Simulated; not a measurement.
# Zn⁺ on a Na site in NaCl: computed EPR spectrum

Density-functional theory (PBE) gave the hyperfine couplings of this centre in NaCl (spin 1/2), and a spin Hamiltonian with them the powder spectrum at 35 GHz, with a chosen line width of 2.27 mT. Nothing here is fitted to an experiment.

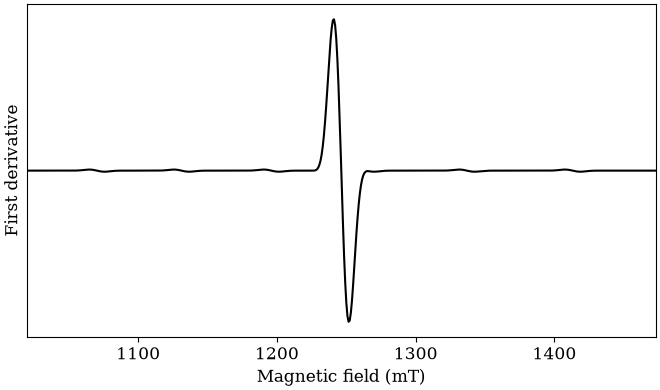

| nucleus | number | distance (Å) | abundance (%) | A_iso (MHz) | principal values (MHz) |
| --- | --- | --- | --- | --- | --- |
| ⁶⁷Zn | 1 | 0.00 | 4.1 | 1924.0 | 1924.0, 1924.0, 1924.0 |
| ³⁵Cl | 6 | 2.83 | 75.78 | 51.3 | 42.1, 42.1, 69.8 |

The strongest coupling in the table to an abundant isotope is that of six ³⁵Cl nuclei: 42 to 70 MHz depending on the direction of the field, up to 2.49 mT. By itself it splits the signal into 19 lines. A quarter of natural chlorine is ³⁷Cl, with the same spin and a 17 % smaller coupling. Without any nuclei the signal would lie at 1246.3 mT (g = 2.0064). The g shifts come from orbital moments inside spheres around the atoms. The cell has 16 atoms, which puts neighbouring centres 7.9 Å apart. That is far more crowded than in a dilute crystal. Atoms that lie as near to a neighbouring centre as to this one are left out, among them all Na atoms, whose nuclei therefore don't show.

Measured cost of this study's runs, whether or not they are used above (Na7ZnCl8, 16 atoms, k-mesh 2×2×2), on shared hosts:

| program | run | level | cutoff | hardware | wall time |
| --- | --- | --- | --- | --- | --- |
| unnamed code | relaxation of atoms | PBE, spin-polarised | 420 eV | 4 threads of Arm Neoverse V1 | 7.2 s |
| unnamed code | SCF | PBE, spin-polarised | 420 eV | 4 threads of Arm Neoverse V1 | 4.5 s |
